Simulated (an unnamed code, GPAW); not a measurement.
**CaCuF4: orbital moments and g values**

What g values does CaCuF4 have, along which axes, and how far do they hang on the level of theory?

Program: the unnamed code. Level of theory: DFT, PBE+U, plane-wave PAW, PAW set soft_1, collinear spin, scalar-relativistic. Results are calculated unless marked as measured.

### Step 1. The structure

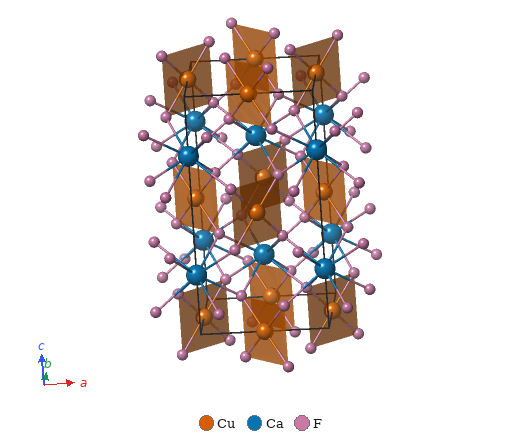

Start, viewed slightly off an axis; copper orange, calcium blue, fluorine pink. This picture shows the conventional cell, with its axes. Some periodic images of atoms are drawn too.

The structure is an entry of the Crystallography Open Database.

The 2 Cu moments of the cell that is run start parallel. In a paramagnet exchange averages the ions' tensors into one line, which the cell's tensor stands for; it tells nothing where the spins pair up instead.

### Step 2. The main run

One collinear run gives the spin density; a second pass then couples the two spin channels by spin-orbit coupling for several directions of the moment, which gives orbital moments and direction energies. U = 5 eV on Cu (orthogonalised atomic projectors) is meant to offset the tendency of semilocal functionals to spread the spin.

Contents of input.yaml:

```yaml
crystal:
  lattice:
    - [-2.6885, 2.6885, 5.16]
    - [2.6885, -2.6885, 5.16]
    - [2.6885, 2.6885, -5.16]
  atoms:
    - { symbol: Cu, position: [0.0, 0.5, 0.5], spin: 1.0 }
    - { symbol: Cu, position: [0.5, 0.0, 0.5], spin: 1.0 }
    - { symbol: Ca, position: [0.75, 0.75, 0.0] }
    - { symbol: Ca, position: [0.25, 0.25, 0.0] }
    - { symbol: F, position: [0.5476, 0.0476, 0.8514] }
    - { symbol: F, position: [0.0476, 0.1962, 0.5] }
    - { symbol: F, position: [0.1962, 0.6962, 0.1486] }
    - { symbol: F, position: [0.6962, 0.5476, 0.5] }
    - { symbol: F, position: [0.9524, 0.8038, 0.5] }
    - { symbol: F, position: [0.4524, 0.9524, 0.1486] }
    - { symbol: F, position: [0.3038, 0.4524, 0.5] }
    - { symbol: F, position: [0.8038, 0.3038, 0.8514] }
magnetization:
  spin_polarized: true
kpoints:
  mp_grid: { grid: [4, 4, 4] }
scf:
  lower_state_search: "off"
  occupations: { method: fermi_dirac, width: 0.01 }
hamiltonian:
  xc: pbe
  hubbard:
    sites: [{ species: Cu, l: d, u_eff: 5 }]
    projectors: ortho-atomic
  pseudopotentials: { kind: paw, paw: { folder: soft_1 } }
output:
  forces: true
  eigenstates:
    nscf_kmesh: { grid: [4, 4, 4] }
    top_band: c60
    magnetocrystalline_anisotropy:
      directions:
# [... lines on directions and stored grids left out ...]
```

On the command line:

```bash
> dft run input.yaml --threads 4 --pin off --max-ram 9216MiB --backend cpu --events-out ev --progress --plain --runs-dir out
```

Numbers of over 12 decimals in the logs are rounded to 6 here.

What it wrote:

```text
Engine: dft, aarch64-unknown-linux-gnu
Pseudopotentials: kind: paw
Pseudopotential: Cu, paw, valence charge 19, recommended cutoff 420 eV (normal), soft_1/Cu.paw
Pseudopotential: Ca, paw, valence charge 10, recommended cutoff 420 eV (normal), soft_1/Ca.paw
Pseudopotential: F, paw, valence charge 7, recommended cutoff 420 eV (normal), soft_1/F.paw
Functional definition: PBE
  parameter kappa = 0.804
  parameter beta = 0.066725
  exchange = pbe_x(kappa = kappa, mu = beta*pi^2/3)
  correlation = pbe_c(beta = beta)
Crystal: 12 atoms, lattice volume = 149.187 Å³
Basis set: ecut = 420 eV, 2921 PW (Γ), exchange–correlation on 90×90×90 points (8 copies of the dense FFT grid, shifted against one another)
Bands: 70, of which v1, the nominal top of the filled ones, is band 57 counted from 1 (56 counted from 0)
Symmetry: 16 space group operations
Space group: I4/mcm (ITA 140), of the structure as read, at distance tolerance 5.3e-5 Å
Magnetic group: BNS 140.541 (UNI 1201), of the structure as read, at distance tolerance 5.3e-5 Å
k-points: 13 of 64
Non-local potential: Cu, projectors of the file, l = 0: 3, l = 1: 2, l = 2: 3, l = 3: 1
Non-local potential: Ca, projectors of the file, l = 0: 3, l = 1: 2, l = 2: 2
Non-local potential: F, projectors of the file, l = 0: 2, l = 1: 2, l = 2: 1
PAW form: soft (Blöchl's): semilocal exchange-correlation on the pseudo side does not see the compensation charge
PAW one-centre angular grid: Cu, 590 points (default); XC on 64 Gauss nodes
PAW one-centre angular grid: Ca, 110 points (default); XC on 64 Gauss nodes
PAW one-centre angular grid: F, 110 points (default); XC on 64 Gauss nodes
Initial density: superposition of atomic densities (chi_scale 0.1, normalization cell, long waves kept (reshape's long-wave potential 0.03 eV rms))
Starting moments: Σ|m| = 2 μB on 2 of 12 sites
Initial wavefunctions: pseudopotential atomic-orbital guess
Functional: x = pbe(κ = 0.804, μ = 0.219515), c = pbe(β = 0.066725)
SCF iter   1: F=—  HF=-23374.015706 eV  |F-HF|=—  |Δ(HF+E_count)|=         —  Δρ=1.67e-1 (↑8.23e-2 ↓1.67e-1)  dr2=6.55e1  dr2_m=4.45e0  M=0.609 μB ∫|m|=0.634 μB  β_m=0.30  ethr=3.10e-3  ⟨swp⟩=8.7  Hψ=8012  notcnv=0
preconditioner: auto → Kerker (q_TF=auto, 2.609 Å⁻¹)  [metal: Δε(μ)=0.001 eV  Ē_g=13.963 eV  σ=0.010 eV  W_gap=0.02  n_scr=36 (ndim 8)  ℏωp=29.5 eV  f_vac=0.040  D(μ)=18.77/eV (n_scr^D=262)]
spin=Collinear: Kerker preconditioning applied to the charge; magnetization (m = ρ↑ − ρ↓) channel mixes plain (no charge-response kernel on spin).
SCF iter   2: F=—  HF=-23360.616906 eV  |F-HF|=—  |Δ(HF+E_count)|=    1.34e1  Δρ=5.58e-2 (↑2.60e-2 ↓5.58e-2)  dr2=9.36e0  dr2_m=6.78e-1  M=1.758 μB ∫|m|=1.813 μB  β_m=0.30  ethr=3.10e-3  ⟨swp⟩=3.5  Hψ=3990  notcnv=0  defer=144
preconditioner: auto → Resta (q_TF=auto, 2.609 Å⁻¹)  ε∞=5.2  [insulator: Δε(μ)=0.059 eV  Ē_g=14.399 eV  σ=0.010 eV  W_gap=0.82  n_scr=36 (ndim 8)  ℏωp=29.5 eV  f_vac=0.042  D(μ)=3.10/eV (n_scr^D=14)  ε∞_Penn≈5.2]
spin=Collinear: Resta preconditioning applied to the charge; magnetization (m = ρ↑ − ρ↓) channel mixes plain (no charge-response kernel on spin).
SCF iter   3: F=—  HF=-23358.816372 eV  |F-HF|=—  |Δ(HF+E_count)|=    1.80e0  Δρ=2.85e-2 (↑1.97e-2 ↓2.85e-2)  dr2=2.46e0  dr2_m=2.51e-1  M=2.000 μB ∫|m|=2.083 μB  β_m=1.00  ethr=3.10e-3  ⟨swp⟩=3.0  Hψ=3408  notcnv=0  defer=159
SCF iter   4: F=—  HF=-23359.369155 eV  |F-HF|=—  |Δ(HF+E_count)|=   5.53e-1  Δρ=1.14e-2 (↑6.64e-3 ↓1.14e-2)  dr2=2.59e-1  dr2_m=3.53e-2  M=2.000 μB ∫|m|=2.142 μB  β_m=1.00  ethr=2.16e-3  ⟨swp⟩=3.4  Hψ=3884  notcnv=0  defer=183
SCF iter   5: F=—  HF=-23359.667627 eV  |F-HF|=—  |Δ(HF+E_count)|=   2.98e-1  Δρ=1.86e-2 (↑9.12e-3 ↓1.86e-2)  dr2=7.50e-1  dr2_m=3.87e-2  M=2.000 μB ∫|m|=2.159 μB  β_m=1.00  ethr=2.27e-4  ⟨swp⟩=2.4  Hψ=3293  notcnv=0  defer=183
SCF iter   6: F=—  HF=-23359.873955 eV  |F-HF|=—  |Δ(HF+E_count)|=   2.06e-1  Δρ=1.07e-2 (↑8.52e-3 ↓1.07e-2)  dr2=4.28e-1  dr2_m=2.31e-3  M=2.000 μB ∫|m|=2.152 μB  β_m=1.00  ethr=2.27e-4  ⟨swp⟩=2.0  Hψ=2529  notcnv=0  defer=188
SCF iter   7: F=—  HF=-23359.915000 eV  |F-HF|=—  |Δ(HF+E_count)|=   4.10e-2  Δρ=4.65e-3 (↑2.68e-3 ↓4.65e-3)  dr2=3.12e-2  dr2_m=2.69e-3  M=2.000 μB ∫|m|=2.144 μB  β_m=0.30  ethr=2.27e-4  ⟨swp⟩=3.0  Hψ=2740  notcnv=0  defer=188
Mixer restart at iter 7: flushing history
spin-set hold released at iteration 7 (site moments contracting): the magnetisation degrees of freedom join the quasi-Newton model from the next iteration; the mixer history was flushed
SCF iter   8: F=—  HF=-23360.004650 eV  |F-HF|=—  |Δ(HF+E_count)|=   8.97e-2  Δρ=1.46e-3 (↑1.45e-3 ↓1.46e-3)  dr2=1.65e-2  dr2_m=2.66e-4  M=2.000 μB ∫|m|=2.147 μB  β_m=0.65  ethr=2.74e-5  ⟨swp⟩=2.1  Hψ=3218  notcnv=0  defer=185
SCF iter   9: F=—  HF=-23360.113049 eV  |F-HF|=—  |Δ(HF+E_count)|=   1.08e-1  Δρ=2.09e-3 (↑2.09e-3 ↓1.45e-3)  dr2=8.05e-3  dr2_m=1.97e-3  M=2.000 μB ∫|m|=2.146 μB  β_m=0.82  ethr=1.45e-5  ⟨swp⟩=3.4  Hψ=3394  notcnv=0  defer=185
[...]
SCF iter  11: F=—  HF=-23360.133403 eV  |F-HF|=—  |Δ(HF+E_count)|=   2.24e-3  Δρ=4.17e-4 (↑3.54e-4 ↓4.17e-4)  dr2=5.82e-4  dr2_m=1.39e-5  M=2.000 μB ∫|m|=2.141 μB  β_m=0.74  ethr=5.82e-6  ⟨swp⟩=2.8  Hψ=3451  notcnv=0  defer=185
SCF iter  12: F=—  HF=-23360.133359 eV  |F-HF|=—  |Δ(HF+E_count)|=   4.34e-5  Δρ=1.45e-4 (↑9.27e-5 ↓1.45e-4)  dr2=6.23e-5  dr2_m=4.07e-6  M=2.000 μB ∫|m|=2.141 μB  β_m=0.87  ethr=5.11e-7  ⟨swp⟩=2.1  Hψ=2891  notcnv=0  defer=185
SCF iter  13: F=—  HF=-23360.133511 eV  |F-HF|=—  |Δ(HF+E_count)|=   1.52e-4  Δρ=6.02e-5 (↑1.67e-5 ↓6.02e-5)  dr2=6.78e-6  dr2_m=1.02e-6  M=2.000 μB ∫|m|=2.141 μB  β_m=0.86  ethr=5.47e-8  ⟨swp⟩=2.0  Hψ=2570  notcnv=0  defer=185
SCF iter  14: F=—  HF=-23360.133513 eV  |F-HF|=—  |Δ(HF+E_count)|=   2.27e-6  Δρ=7.55e-6 (↑7.55e-6 ↓7.50e-6)  dr2=6.09e-7  dr2_m=7.47e-9  M=2.000 μB ∫|m|=2.141 μB  β_m=0.93  ethr=5.94e-9  ⟨swp⟩=2.0  Hψ=2493  notcnv=0  defer=185
iter 15 met the thresholds in force, and the SCF goes on: an eigenvalue changes by 0.17 meV, over its tolerance of 0.07 meV (output.eigenvalues, Limitations)
SCF iter  15: F=-23360.133514 eV  HF=-23360.133514 eV  |F-HF|=5.79e-8  |Δ(HF+E_count)|=   8.35e-7  Δρ=4.73e-6 (↑1.98e-6 ↓4.73e-6)  dr2=4.81e-8  dr2_m=5.02e-9  M=2.000 μB ∫|m|=2.141 μB  β_m=0.92  ethr=8.77e-11  ⟨swp⟩=13.0  Hψ=13764  notcnv=0
iter 16 met the thresholds in force, and the SCF goes on: an eigenvalue changes by 0.09 meV, over its tolerance of 0.06 meV (output.eigenvalues, Limitations)
SCF iter  16: F=-23360.133514 eV  HF=-23360.133514 eV  |F-HF|=6.33e-9  |Δ(HF+E_count)|=   6.20e-8  Δρ=8.51e-7 (↑6.92e-7 ↓8.51e-7)  dr2=6.58e-9  dr2_m=3.76e-11  M=2.000 μB ∫|m|=2.141 μB  β_m=1.00  ethr=4.22e-11  ⟨swp⟩=5.1  Hψ=9193  notcnv=0
Mixer restart at iter 16: flushing history
SCF iter  17: F=-23360.133514 eV  HF=-23360.133514 eV  |F-HF|=4.51e-9  |Δ(HF+E_count)|=   9.24e-9  Δρ=1.45e-6 (↑7.71e-7 ↓1.45e-6)  dr2=5.23e-9  dr2_m=2.04e-10  M=2.000 μB ∫|m|=2.141 μB  ethr=5.77e-12  ⟨swp⟩=4.2  Hψ=8968  notcnv=0
SCF 1 converged in 17 iterations: F = -23360.133514 eV  dr2 = 5.23e-9
  greatest PAW one-centre occupation: 1.000 electrons in one spin orbital (limit 2), on the Cu atom at site 1 (counted from 0), in its partial waves of l = 0
NSCF: frozen V_eff on 13 k-points
Magnetocrystalline anisotropy: 0 of 13 k-points coupled
Magnetocrystalline anisotropy: 13 of 13 k-points coupled
SCF converged after 17 iterations
an eigenvalue changed by more than its tolerance at an iteration that met the thresholds in force, so the SCF went on 2 times, its first undamped step at iteration 16: the last check found none over its tolerance
Magnetization: 2.0000 μB (58.0000 up, 56.0000 down)
Absolute magnetization: 2.1073 μB (∫|ρ↑−ρ↓|, with the PAW one-centre terms)
Spin contamination: 0.0012 ħ² per cell (⟨S²⟩ above its minimum at these occupations)
Per-site moments (μB) at R_I (Å): [(0.752774, 0.775316), (0.752774, 0.775316), (0.00256234, 0.968788), (0.00256234, 0.968788), (0.055243, 0.775316), (0.055243, 0.775316), (0.055243, 0.775316), (0.055243, 0.775316), (0.055243, 0.775316), (0.055243, 0.775316), (0.055243, 0.775316), (0.055243, 0.775316)]
Free energy (F): -23360.133514 eV
Harris-Foulkes:  -23360.133514 eV  (|F-HF|=4.51e-9)
Internal energy: -23360.133514 eV  (E = F + TS)
E sigma→0 (E₀):  -23360.133514 eV
Fermi energy:    5.895474 eV
[...]
--- Forces (eV/Å), atoms counted from 1 ---
  atom   1  Cu     0.00000000    -0.00000000     0.00000000
  atom   2  Cu     0.00000000     0.00000000     0.00000000
  atom   3  Ca     0.00000000     0.00000000     0.00000000
  atom   4  Ca    -0.00000000     0.00000000     0.00000000
  atom   5  F      0.28898904     0.28898904    -0.29753978
  atom   6  F     -0.28898904     0.28898904    -0.29753978
  atom   7  F     -0.28898904    -0.28898904    -0.29753978
  atom   8  F      0.28898904    -0.28898904    -0.29753978
  atom   9  F      0.28898904    -0.28898904     0.29753978
  atom  10  F     -0.28898904    -0.28898904     0.29753978
  atom  11  F     -0.28898904     0.28898904     0.29753978
  atom  12  F      0.28898904     0.28898904     0.29753978
  max |Σ_I F_I| component: 2.22e-16 eV/Å
--- Band table (eV; the first three rows and the last of 26) ---
[...]
Occupation matrices written to <dir>
```

Elapsed: 66 s, on 4 threads of Arm Neoverse V1, shared host; peak memory 0.89 GiB; 4.3 min of CPU time.

The cell carries 2.00 μB, S = 1/2 on each ion. Cu (atom 1) has 4 F at 1.88 Å round it and 0.75 μB in its sphere.

The spin-orbit pass, by direction of the magnetisation (its table summed over the atoms):

```tsv
direction	energy (meV)	orbital moment (μB)	on atom 1 (μB)
[1 0 0]	0.0000	0.1743	0.0931
[0 1 0]	0.0000	0.1743	0.0931
[0 0 1]	-0.9903	0.0888	0.0470
[1 1 0]	0.0033	0.1744	0.1404
[1 0 1]	-0.4959	0.1315	0.0700
[0 1 1]	-0.4959	0.1315	0.0700
[1 1 1]	-0.3293	0.1458	0.1092
```

With g(n) = 2.0023 + L(n)/S, L and S summed over the cell's ions (S = 1), fitted to a symmetric tensor and averaged over the point group, the principal values are:

```tsv
g	axis x	axis y	axis z
2.0911	0.00	0.00	1.00
2.1766	0.00	1.00	0.00
2.1766	1.00	0.00	0.00
```

One ion alone (atom 1, its own sphere) gives 2.094, 2.096, 2.283. The cell's tensor averages over ions whose axes differ and adds the ligands' share.

For S = 1/2 there is no zero-field splitting, so the direction energies aren't used.

[end of part 1 of 2]

[Logs are printed without paths, hosts, clocks, repeated set-up lines and the standing remarks that a program may print on its own settings, such as how far it seeks lower states.]

[Hosts, paths, dates, database ids (printed as entryN), source tags and the programs' standing remarks are cut or masked in the printed files.]
